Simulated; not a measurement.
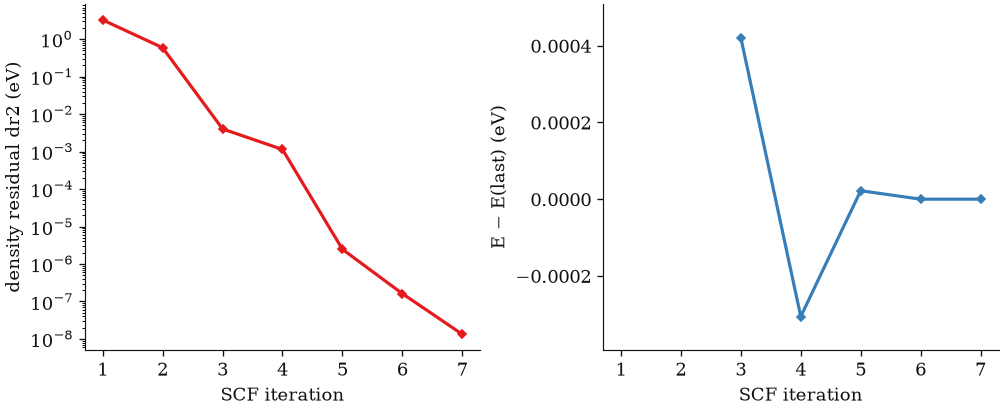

The plot shows the SCF iterations of a calculation: density residual dr2, Harris–Foulkes energy less its last value. The starting density is a sum of atomic densities corrected by a trained network. The first two energies lie far off the scale and aren't drawn.

C (8 atoms in the cell), run with an electronic-structure code.

```
crystal:
  lattice:
    - [2.3921175669, 0.0, 0.0]
    - [-1.1960587834, 2.0716345818, 0.0]
    - [0.0, 0.0, 8.0969734774]
  atoms:
    - { symbol: C, position: [0.0, 0.0, 0.0929681641] }
    - { symbol: C, position: [0.0, 0.0, 0.5929681641] }
    - { symbol: C, position: [0.0, 0.0, 0.4070318359] }
    - { symbol: C, position: [0.0, 0.0, 0.9070318359] }
    - { symbol: C, position: [0.3333333333, 0.6666666667, 0.1555285626] }
    - { symbol: C, position: [0.6666666667, 0.3333333333, 0.6555285626] }
    - { symbol: C, position: [0.3333333333, 0.6666666667, 0.3444714374] }
    - { symbol: C, position: [0.6666666667, 0.3333333333, 0.8444714374] }
basis:
  ecutwfc: 420
kpoints:
  mp_grid: { grid: [1, 1, 1] }
hamiltonian:
  xc: pbe
scf:
  occupations: { method: gaussian, width: 0.05 }
  max_iter: 50
output:
  forces: true
  eigenvalues: true
  stress: true
```

Command:
```bash
dft run input.yaml --threads 2 --pin off --max-ram 5120MiB --backend cpu --events-out ev --progress --plain --runs-dir out
```

Q: Was self-consistency reached?

A: It converged, after 7 iterations. The residual falls at every step.

Q: Read the residual at the first and at the last step drawn.

A: It starts near 3 and ends near 10⁻⁸ eV.

Q: Is anything amiss with this input?

A: The input holds a fault (one k-point for a small cell). The SCF closed all the same, which doesn't make the results meaningful for the real system.

Timing: the run behind this (8 atoms in its input) needed 0.93 s of wall time on 2 threads of Intel Xeon at 2.5 GHz (Skylake/Cascade Lake), with a peak memory of 0.26 GiB. The host was shared, so the time is rough. The program was a development build.
